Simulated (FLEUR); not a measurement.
## How the functional moves the magnetism of MnS (Rambergite)

How far do the magnetic results of MnS (Rambergite) hang on the functional?

Calculated with FLEUR MaX-R8.1; several functionals, all with U = 4 eV on Mn d; all-electron FLAPW, Dirac cores, scalar-relativistic bands.

The database entry behind the starting cell differs from later determinations by our own check (about 0.3 % short against later determinations), so it need not match the best structure at ambient conditions.

### Step 1. Set-up

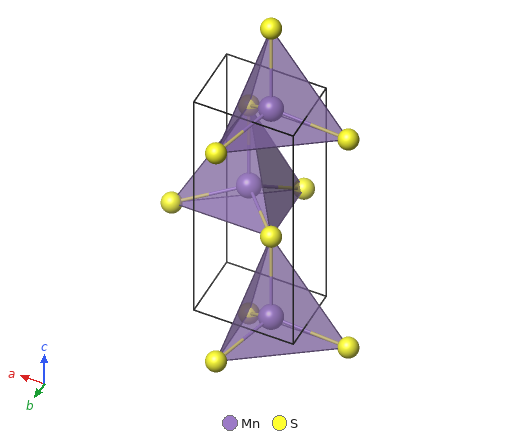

Start, viewed from a free direction; manganese light purple, sulfur yellow. Some periodic images of atoms are drawn too.

### Step 2. Set 1 (LDA (VWN)), start ferro ++

Each set takes another functional on the same cell and mesh.

inpgen writes inp.xml from crystal.txt; cutoffs, mixing, functional, smearing and local orbitals are then set in the file. The k list default-1 (kpts.xml, not shown) is a Γ-centred 6×6×6 mesh; where the ranks do not divide the number of points, some are split in two of half the weight.

File inp.xml:

```
<?xml version="1.0" encoding="UTF-8" standalone="no"?>
<fleurInput fleurInputVersion="0.39">
   <comment>
      MnS
   </comment>
   <calculationSetup>
      <cutoffs Kmax="4.29" Gmax="12.9" GmaxXC="12.9" numbands="0"/>
      <scfLoop itmax="130" minDistance="0.0001" maxIterBroyd="15" imix="Anderson" alpha="0.05" precondParam="0.0" spinf="2.0" sdNocoIR="T"/>
      <coreElectrons ctail="T" frcor="F" kcrel="0" coretail_lmax="0"/>
      <xcFunctional name="vwn" relativisticCorrections="F"/>
      <magnetism jspins="2"/>
      <soc l_soc="F" theta="0.0" phi="0.0" spav="F"/>
      <expertModes spex="0" secvar="F"/>
      <geometryOptimization l_f="F" forcealpha="1.0" forcemix="BFGS" epsdisp="0.00001" epsforce="0.00001"/>
      <ldaU l_linMix="F" mixParam="0.05" spinf="1.0"/>
   </calculationSetup>
   <cell>
      <bzIntegration valenceElectrons="42.0" mode="hist" fermiSmearingEnergy="0.00293995">
         <kPointListSelection listName="default-1"/>
         <xi:include xmlns:xi="http://www.w3.org/2001/XInclude" href="kpts.xml"> </xi:include>
      </bzIntegration>
      <xi:include xmlns:xi="http://www.w3.org/2001/XInclude" href="sym.xml"> </xi:include>
      <bulkLattice scale="1.0">
         <bravaisMatrix>
            <row-1>    7.5135510713529081     0.0000000000188973     0.0000000000000000</row-1>
            <row-2>   -3.7567755356859025     6.5069261004216132     0.0000000000000000</row-2>
            <row-3>    0.0000000000000000     0.0000000000000000    12.1547184334272007</row-3>
         </bravaisMatrix>
      </bulkLattice>
   </cell>
   <atomSpecies>
      <species name="Manganese 4.500" element="Mn" atomicNumber="25">
         <mtSphere radius="2.69" gridPoints="889" logIncrement="0.014"/>
         <atomicCutoffs lmax="12" lnonsphr="8"/>
         <electronConfig flipSpins="F">
            <coreConfig>(1s1/2) (2s1/2) (2p1/2) (2p3/2)</coreConfig>
            <valenceConfig>(3s1/2) (3p1/2) (3p3/2) (4s1/2) (3d3/2) (3d5/2)</valenceConfig>
            <stateOccupation state="(3d3/2)" spinUp="1.75" spinDown="0.25"/>
            <stateOccupation state="(3d5/2)" spinUp="3.0" spinDown="0.0"/>
         </electronConfig>
         <energyParameters s="4" p="4" d="3" f="4"/>
         <ldaU l="2" U="4.0" J="0.0" l_amf="F"/>
         <lo type="SCLO" l="0" n="3" eDeriv="0"/>
         <lo type="SCLO" l="1" n="3" eDeriv="0"/>
      </species>
      <species name="Sulfur (S)" element="S" atomicNumber="16">
         <mtSphere radius="1.75" gridPoints="579" logIncrement="0.02"/>
         <atomicCutoffs lmax="12" lnonsphr="8"/>
         <electronConfig flipSpins="F">
            <coreConfig>(1s1/2) (2s1/2) (2p1/2) (2p3/2)</coreConfig>
            <valenceConfig>(3s1/2) (3p1/2) (3p3/2)</valenceConfig>
            <stateOccupation state="(3p1/2)" spinUp="0.666667" spinDown="0.666667"/>
            <stateOccupation state="(3p3/2)" spinUp="1.333333" spinDown="1.333333"/>
         </electronConfig>
         <energyParameters s="3" p="3" d="3" f="4"/>
      </species>
   </atomSpecies>
   <atomGroups>
      <atomGroup species="Manganese 4.500">
         <relPos label="                   1">1.000/3.000 -1.000/3.000 .0000000000</relPos>
         <relPos label="                   2">-1.000/3.000 1.000/3.000 1.000/2.000</relPos>
         <force calculate="T" relaxXYZ="TTT"/>
      </atomGroup>
      <atomGroup species="Sulfur (S)">
         <relPos label="                   3">1.000/3.000 -1.000/3.000 .3850000000</relPos>
         <relPos label="                   4">-1.000/3.000 1.000/3.000 -.1150000000</relPos>
         <force calculate="T" relaxXYZ="TTT"/>
      </atomGroup>
   </atomGroups>
   <output dos="F" band="F" slice="F">
      <bandDOS minEnergy="-.5*Htr" maxEnergy="0.5*Htr" sigma="0.015" storeEVData="T"/>
      <plotting iplot="0" polar="F">
         <plot TwoD="T" vec1="  1.0  0.0  0.0" vec2="  0.0  1.0  0.0" vec3="  0.0  0.0  1.0" zero="  0.0  0.0  0.0" file="plot"/>
      </plotting>
      <moessbauerParams electricFieldGradient="F" isomerShift="F" coreHyperfine="F" valenceHyperfine="F"/>
   </output>
</fleurInput>
```

File crystal.txt:

```
MnS
&input film=F cartesian=F /
3.97599999997  0.00000000001  0.00000000000
-1.98799999999  3.44331700542  0.00000000000
0.00000000000  0.00000000000  6.43200000000
1.8897261246
1.0 1.0 1.0

4
25 0.33333333333  0.66666666667  0.00000000000 : 4.500
25 0.66666666667  0.33333333333  0.50000000000 : 4.500
16 0.33333333333  0.66666666667  0.38500000000
16 0.66666666667  0.33333333333  0.88500000000

&kpt div1=6 div2=6 div3=6 gamma=T /
```

Started as:

```bash
OMP_NUM_THREADS=1 inpgen -f crystal.txt > inpgen.log  # inp.xml is then edited as shown
OMP_NUM_THREADS=1 mpirun -n 2 fleur_MPI > fleur.log
```

The log of the run:

```text
Welcome to FLEUR        (www.flapw.de)
      MaX-Release 8.1          (www.max-centre.eu)

 ========== k-point set info ==========
 Selected k-point list: default-1
 k-point list type: mesh
 6 x 6 x 6
 Number of k points: 28

 ------------Calculation Setup---------------------------
 Number of MPI-tasks      :            2
 Number of PE/node        :            2
 Number of OMP-threads    :            1
 k-points in parallel     :            2
 pe's per k-point         :            1
 No of k-point loops      :           14
 Eigenvalue solver        :       lapack
 Number of basis functions:          832
 Approximate size of matrices (H+S) per k-point:         0.021 GB
 --------------------------------------------------------
 no density matrix found ... skipping LDA+U
 Reset of history
 Iteration:     1   Distance:       8.71691640 me/bohr^3
 Iteration:     2   Distance:       8.44312006 me/bohr^3
 Iteration:     3   Distance:       7.76787369 me/bohr^3
 Iteration:     4   Distance:       4.03725092 me/bohr^3
 Iteration:     5   Distance:       2.05911898 me/bohr^3
 Iteration:     6   Distance:       1.66114258 me/bohr^3
 Iteration:     7   Distance:       0.36705027 me/bohr^3
 Iteration:     8   Distance:       0.32554101 me/bohr^3
 Iteration:     9   Distance:       0.04519741 me/bohr^3
 Iteration:    10   Distance:       0.03919793 me/bohr^3
 Iteration:    11   Distance:       0.00698172 me/bohr^3
 Iteration:    12   Distance:       0.00333653 me/bohr^3
 Iteration:    13   Distance:       0.00241664 me/bohr^3
 Iteration:    14   Distance:       0.00051639 me/bohr^3
 Iteration:    15   Distance:       0.00033773 me/bohr^3
 Iteration:    16   Distance:       0.00009433 me/bohr^3

 ********************************************************************
 Run finished successfully
 Stop message:
   all done
 ********************************************************************

--- out.xml (last complete iteration) ---
<iteration numberForCurrentRun="   16" overallNumber="   16">
         [... left out ...]
         <bandgap value="1.3089520562" units="eV"/>
         <sumValenceSingleParticleEnergies value="-30.6650408725" units="Htr"/>
         <FermiEnergy value="0.1660837655" units="Htr"/>
         <valenceDensity>
            <mtCharges spin="1">
               <mtCharge atomType="1" total="9.4632798" s="1.2571218" p="3.3044636" d="4.8589761" f="0.0305300"/>
               <mtCharge atomType="2" total="1.5515632" s="0.5490949" p="0.9869991" d="0.0142012" f="0.0010587"/>
            </mtCharges>
            <mtCharges spin="2">
               <mtCharge atomType="1" total="4.7639238" s="1.1965692" p="3.2155822" d="0.3120400" f="0.0280793"/>
               <mtCharge atomType="2" total="1.5028982" s="0.5443154" p="0.9562032" d="0.0022476" f="0.0000884"/>
            </mtCharges>
            <spinDependentCharge spin="1" total="26.0000000" interstitial="3.9703138" mtSpheres="22.0296862"/>
            <spinDependentCharge spin="2" total="16.0000000" interstitial="3.4663561" mtSpheres="12.5336439"/>
            <totalCharge value="42.0000000000"/>
         </valenceDensity>
         [... left out ...]
         <magneticMomentsInMTSpheres units="muBohr">
            <globalMagMoment atomType="1" vec="0.00000   0.00000   4.69936"/>
            <localMagMoment atomType="1" vec="0.00000   0.00000   4.69936"/>
            <globalMagMoment atomType="2" vec="0.00000   0.00000   0.04866"/>
            <localMagMoment atomType="2" vec="0.00000   0.00000   0.04866"/>
         </magneticMomentsInMTSpheres>
         [... left out ...]
         <totalEnergy value="    -3109.0687779072" units="Htr">
            <sumOfEigenvalues value="    -1795.7861966234">
               <coreElectrons value="-1765.1211557509"/>
               <valenceElectrons value="-30.6650408725"/>
            </sumOfEigenvalues>
            <densityCoulombPotentialIntegral value="-4737.7094487734"/>
            <densityEffectivePotentialIntegral value="-4935.2313580575"/>
            <chargeDenXCDenIntegral value="-149.2953985101"/>
            <FockExchangeEnergyValence value="0.0000000000"/>
            <FockExchangeEnergyCore value="0.0000000000"/>
         [... left out ...]
            <dftUCorrection value="-0.6976798461"/>
            <tkbTimesEntropy value="0.0000000000"/>
            <freeEnergy value="-3109.0687779072"/>
            <extrapolationTo0K value="-3109.0687779072"/>
         </totalEnergy>
         [... left out ...]
         <ldaUDensityMatrixConvergence>
            <distance spin="1" distance="0.000000"/>
            <distance spin="2" distance="0.000001"/>
         </ldaUDensityMatrixConvergence>
         <densityConvergence units="me/bohr^3">
            <chargeDensity spin="1" distance="0.0000429904"/>
            <chargeDensity spin="2" distance="0.0000615075"/>
            <overallChargeDensity distance="0.0000943304"/>
            <spinDensity distance="0.0000486260"/>
         </densityConvergence>
      </iteration>
```

The job ended after 4.2 min (2 MPI ranks of Arm Neoverse V2, shared host; peak memory 0.25 GiB).

Spin moment in the muffin-tin sphere by atom:

| atom | spin moment in the muffin-tin sphere (μB) |
| --- | --- |
| Mn1 | 4.70 |
| Mn2 | 4.70 |
| S3 | 0.05 |
| S4 | 0.05 |

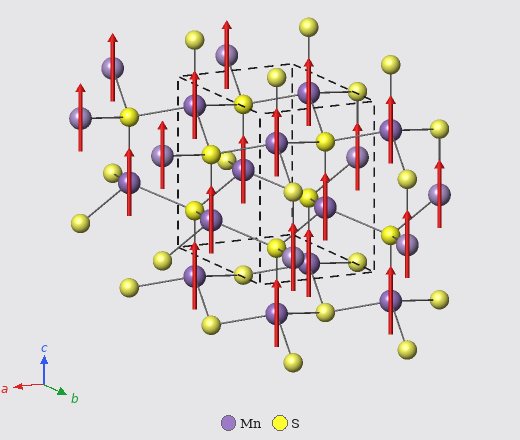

Spin moment in the muffin-tin sphere as arrows, the longest 4.70 μB. Up and down stand for the sign. Arrows give size and sign along the axis of quantisation, drawn up and down the page. 2×2×1 cells are drawn. Some periodic images of atoms are drawn too.

This step gave:

```
free energy                                                       : -84602.0714 eV
program's band gap on this mesh (in a metal only a level spacing) : 1.309 eV
magnetization                                                     : 10 μB
final state                                                       : ferromagnetic
```

After 16 cycles the largest moment stands at 4.70 μB.

### Step 3. Set 1 (LDA (VWN)), start antiferro +-

The second start gives the energy difference between the two end states, the quantity that is followed from set to set.

Changes to inp.xml since step 2:

```diff
@@ -45,2 +45,16 @@
       </species>
+      <species name="Manganese -4.500" element="Mn" atomicNumber="25">
+         <mtSphere radius="2.69" gridPoints="889" logIncrement="0.014"/>
+         <atomicCutoffs lmax="12" lnonsphr="8"/>
+         <electronConfig flipSpins="F">
+            <coreConfig>(1s1/2) (2s1/2) (2p1/2) (2p3/2)</coreConfig>
+            <valenceConfig>(3s1/2) (3p1/2) (3p3/2) (4s1/2) (3d3/2) (3d5/2)</valenceConfig>
+            <stateOccupation state="(3d3/2)" spinUp="0.25" spinDown="1.75"/>
+            <stateOccupation state="(3d5/2)" spinUp="0.0" spinDown="3.0"/>
+         </electronConfig>
+         <energyParameters s="4" p="4" d="3" f="4"/>
+         <ldaU l="2" U="4.0" J="0.0" l_amf="F"/>
+         <lo type="SCLO" l="0" n="3" eDeriv="0"/>
+         <lo type="SCLO" l="1" n="3" eDeriv="0"/>
+      </species>
       <species name="Sulfur (S)" element="S" atomicNumber="16">
@@ -60,2 +74,5 @@
          <relPos label="                   1">1.000/3.000 -1.000/3.000 .0000000000</relPos>
+         <force calculate="T" relaxXYZ="TTT"/>
+      </atomGroup>
+      <atomGroup species="Manganese -4.500">
          <relPos label="                   2">-1.000/3.000 1.000/3.000 1.000/2.000</relPos>
@@ -65,2 +82,5 @@
          <relPos label="                   3">1.000/3.000 -1.000/3.000 .3850000000</relPos>
+         <force calculate="T" relaxXYZ="TTT"/>
+      </atomGroup>
+      <atomGroup species="Sulfur (S)">
          <relPos label="                   4">-1.000/3.000 1.000/3.000 -.1150000000</relPos>
```

Changes to crystal.txt since step 2:

```diff
@@ -10,3 +10,3 @@
 25 0.33333333333  0.66666666667  0.00000000000 : 4.500
-25 0.66666666667  0.33333333333  0.50000000000 : 4.500
+25 0.66666666667  0.33333333333  0.50000000000 : -4.500
 16 0.33333333333  0.66666666667  0.38500000000
```

The log of the run:

```text
[banner, memory and clock lines left out]
Welcome to FLEUR        (www.flapw.de)
      MaX-Release 8.1          (www.max-centre.eu)

 ========== k-point set info ==========
 Selected k-point list: default-1
 k-point list type: mesh
 6 x 6 x 6
 Number of k points: 34

 [... set-up left out ...]
 no density matrix found ... skipping LDA+U
 Reset of history
 Iteration:     1   Distance:       8.59970943 me/bohr^3
 Iteration:     2   Distance:       8.40989653 me/bohr^3
 Iteration:     3   Distance:       7.74102041 me/bohr^3
 Iteration:     4   Distance:       4.11793038 me/bohr^3
 Iteration:     5   Distance:       2.39248456 me/bohr^3
 Iteration:     6   Distance:       1.74454124 me/bohr^3
 Iteration:     7   Distance:       0.45314042 me/bohr^3
 Iteration:     8   Distance:       0.33342615 me/bohr^3
 Iteration:     9   Distance:       0.05423507 me/bohr^3
 Iteration:    10   Distance:       0.04520153 me/bohr^3
 Iteration:    11   Distance:       0.00594443 me/bohr^3
 Iteration:    12   Distance:       0.00535117 me/bohr^3
 Iteration:    13   Distance:       0.00203465 me/bohr^3
 Iteration:    14   Distance:       0.00083923 me/bohr^3
 Iteration:    15   Distance:       0.00034649 me/bohr^3
 Iteration:    16   Distance:       0.00009992 me/bohr^3

 ********************************************************************
 Run finished successfully
 Stop message:
   all done
 ********************************************************************

--- out.xml (last complete iteration) ---
<iteration numberForCurrentRun="   16" overallNumber="   16">
         [... left out ...]
         <bandgap value="2.1205776120" units="eV"/>
         <sumValenceSingleParticleEnergies value="-30.6426181232" units="Htr"/>
         <FermiEnergy value="0.1474531665" units="Htr"/>
         [... left out ...]
         <magneticMomentsInMTSpheres units="muBohr">
            <globalMagMoment atomType="1" vec="0.00000   0.00000   4.62243"/>
            <globalMagMoment atomType="2" vec="0.00000   0.00000  -4.62243"/>
            <globalMagMoment atomType="3" vec="0.00000   0.00000  -0.02077"/>
            <globalMagMoment atomType="4" vec="0.00000   0.00000   0.02077"/>
         </magneticMomentsInMTSpheres>
         [... left out ...]
         <totalEnergy value="    -3109.0726758217" units="Htr">
            <sumOfEigenvalues value="    -1795.7890870285">
               <coreElectrons value="-1765.1464689053"/>
               <valenceElectrons value="-30.6426181232"/>
            </sumOfEigenvalues>
         [... left out ...]
            <freeEnergy value="-3109.0726758217"/>
            <extrapolationTo0K value="-3109.0726758217"/>
         </totalEnergy>
         [... left out ...]
         <ldaUDensityMatrixConvergence>
            <distance spin="1" distance="0.000003"/>
            <distance spin="2" distance="0.000001"/>
         </ldaUDensityMatrixConvergence>
         <densityConvergence units="me/bohr^3">
            <chargeDensity spin="1" distance="0.0000534337"/>
            <chargeDensity spin="2" distance="0.0000568176"/>
            <overallChargeDensity distance="0.0000999236"/>
            <spinDensity distance="0.0000467125"/>
         </densityConvergence>
      </iteration>
```

Elapsed: 5.3 min, on 2 MPI ranks; peak memory 0.33 GiB; 11 min of CPU time.

Spin moment in the muffin-tin sphere by atom:

| atom | spin moment in the muffin-tin sphere (μB) |
| --- | --- |
| Mn1 | 4.62 |
| Mn2 | -4.62 |
| S3 | -0.02 |
| S4 | 0.02 |

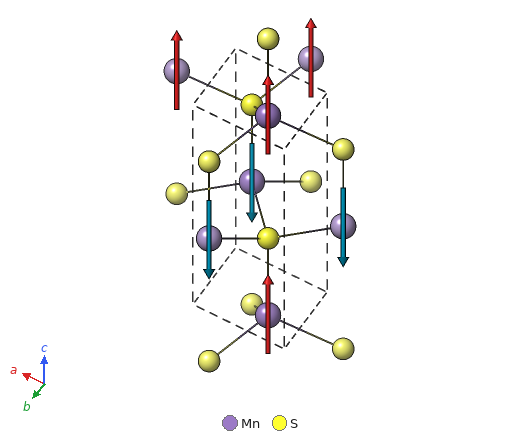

Spin moment in the muffin-tin sphere as arrows, the longest 4.62 μB. Up and down stand for the sign. Arrows give size and sign along the axis of quantisation, drawn up and down the page. The two directions have two colours. Some periodic images of atoms are drawn too.

Numbers from this step:

| Property | Result |
| --- | --- |
| free energy | -84602.1774 eV |
| program's band gap on this mesh (in a metal only a level spacing) | 2.121 eV |
| magnetization | 0 μB |
| final state | antiferromagnetic |

This start lies -53.0 meV a seeded atom from the first; its largest moment is 4.62 μB.

### Step 4. Set 2 (PBE), start ferro ++

Changes to inp.xml since step 3:

```diff
@@ -9,3 +9,3 @@
       <coreElectrons ctail="T" frcor="F" kcrel="0" coretail_lmax="0"/>
-      <xcFunctional name="vwn" relativisticCorrections="F"/>
+      <xcFunctional name="pbe" relativisticCorrections="F"/>
       <magnetism jspins="2"/>
@@ -45,16 +45,2 @@
       </species>
-      <species name="Manganese -4.500" element="Mn" atomicNumber="25">
-         <mtSphere radius="2.69" gridPoints="889" logIncrement="0.014"/>
-         <atomicCutoffs lmax="12" lnonsphr="8"/>
-         <electronConfig flipSpins="F">
-            <coreConfig>(1s1/2) (2s1/2) (2p1/2) (2p3/2)</coreConfig>
-            <valenceConfig>(3s1/2) (3p1/2) (3p3/2) (4s1/2) (3d3/2) (3d5/2)</valenceConfig>
-            <stateOccupation state="(3d3/2)" spinUp="0.25" spinDown="1.75"/>
-            <stateOccupation state="(3d5/2)" spinUp="0.0" spinDown="3.0"/>
-         </electronConfig>
-         <energyParameters s="4" p="4" d="3" f="4"/>
-         <ldaU l="2" U="4.0" J="0.0" l_amf="F"/>
-         <lo type="SCLO" l="0" n="3" eDeriv="0"/>
-         <lo type="SCLO" l="1" n="3" eDeriv="0"/>
-      </species>
       <species name="Sulfur (S)" element="S" atomicNumber="16">
@@ -74,5 +60,2 @@
          <relPos label="                   1">1.000/3.000 -1.000/3.000 .0000000000</relPos>
-         <force calculate="T" relaxXYZ="TTT"/>
-      </atomGroup>
-      <atomGroup species="Manganese -4.500">
          <relPos label="                   2">-1.000/3.000 1.000/3.000 1.000/2.000</relPos>
@@ -82,5 +65,2 @@
          <relPos label="                   3">1.000/3.000 -1.000/3.000 .3850000000</relPos>
-         <force calculate="T" relaxXYZ="TTT"/>
-      </atomGroup>
-      <atomGroup species="Sulfur (S)">
          <relPos label="                   4">-1.000/3.000 1.000/3.000 -.1150000000</relPos>
```

Changes to crystal.txt since step 3:

```diff
@@ -10,3 +10,3 @@
 25 0.33333333333  0.66666666667  0.00000000000 : 4.500
-25 0.66666666667  0.33333333333  0.50000000000 : -4.500
+25 0.66666666667  0.33333333333  0.50000000000 : 4.500
 16 0.33333333333  0.66666666667  0.38500000000
```

The log of the run:

```text
[banner, memory and clock lines left out]
Welcome to FLEUR        (www.flapw.de)
      MaX-Release 8.1          (www.max-centre.eu)

 ========== k-point set info ==========
 Selected k-point list: default-1
 k-point list type: mesh
 6 x 6 x 6
 Number of k points: 28

 [... set-up left out ...]
 no density matrix found ... skipping LDA+U
 Reset of history
 Iteration:     1   Distance:       9.02560094 me/bohr^3
 Iteration:     2   Distance:       8.65156391 me/bohr^3
 Iteration:     3   Distance:       7.96660874 me/bohr^3
 Iteration:     4   Distance:       4.05471153 me/bohr^3
[...]
[... left out ...]
            <freeEnergy value="-3115.7079548279"/>
            <extrapolationTo0K value="-3115.7079548279"/>
         </totalEnergy>
         [... left out ...]
         <ldaUDensityMatrixConvergence>
            <distance spin="1" distance="0.000001"/>
            <distance spin="2" distance="0.000001"/>
         </ldaUDensityMatrixConvergence>
         <densityConvergence units="me/bohr^3">
            <chargeDensity spin="1" distance="0.0000665835"/>
            <chargeDensity spin="2" distance="0.0000532362"/>
            <overallChargeDensity distance="0.0000970081"/>
            <spinDensity distance="0.0000715846"/>
         </densityConvergence>
      </iteration>
```

Wall time 4.5 min (2 MPI ranks); peak memory 0.25 GiB; 8.9 min of CPU time.

Numbers from this step:

| Item | Value |
| --- | --- |
| free energy | -84782.7326 eV |
| program's band gap on this mesh (in a metal only a level spacing) | 1.498 eV |
| magnetization | 10 μB |
| final state | ferromagnetic |
| largest moment | 4.728 μB |

The largest moment moves by +0.03 μB from set 1, at 1.1 times its CPU time.

[end of part 1 of 4]

[Logs and program files are shortened in this print: banners, set-up blocks, solver, clock and traceback lines can be left out without a mark of their own.]

[Logs are printed without paths, hosts, clocks, repeated set-up lines and the standing remarks that a program may print on its own settings, such as how far it seeks lower states.]

[Hosts, paths, dates, database ids (printed as entryN), source tags and the programs' standing remarks are cut or masked in the printed files.]

[Where a cell is said to come from a database of computed structures, the database is the Materials Project.]
